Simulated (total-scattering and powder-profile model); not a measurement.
# G(r) of KBiF₄ with X-rays and with neutrons

KBiF₄, cubic, space group Fd3̄m (No. 227); a = 11.845 Å (computed by DFT). Both functions were computed from this structure, cut at Q = 27 Å⁻¹.

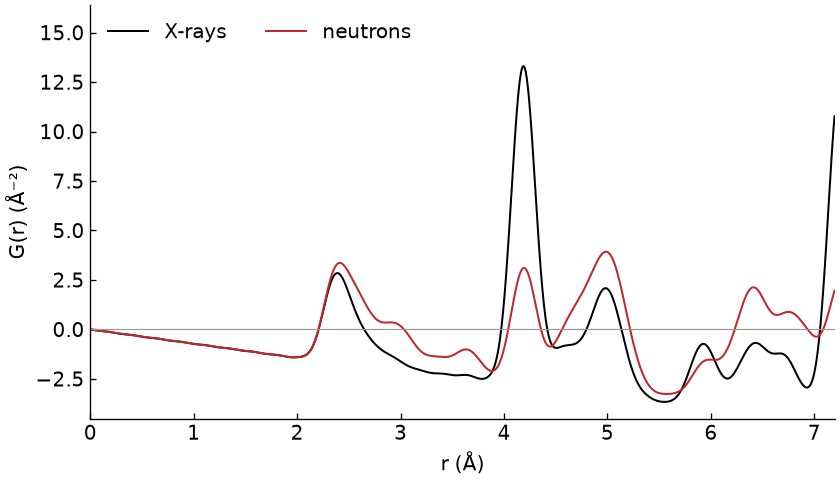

Every pair of atoms contributes at the same distance to both curves, but not with the same weight, since it counts by the product of what both atoms scatter. Bi–Bi pairs, nearest at 4.19 Å, have a weight of 13.02 with X-rays and 2.16 with neutrons (1 would be a pair of average scatterers). X-rays weigh atoms by their electrons (Bi 83, K 19 and F 9), neutrons by nuclear scattering lengths (Bi 8.5 fm, K 3.7 fm and F 5.7 fm). Whether KBiF₄ takes this structure at room conditions isn't tested here.
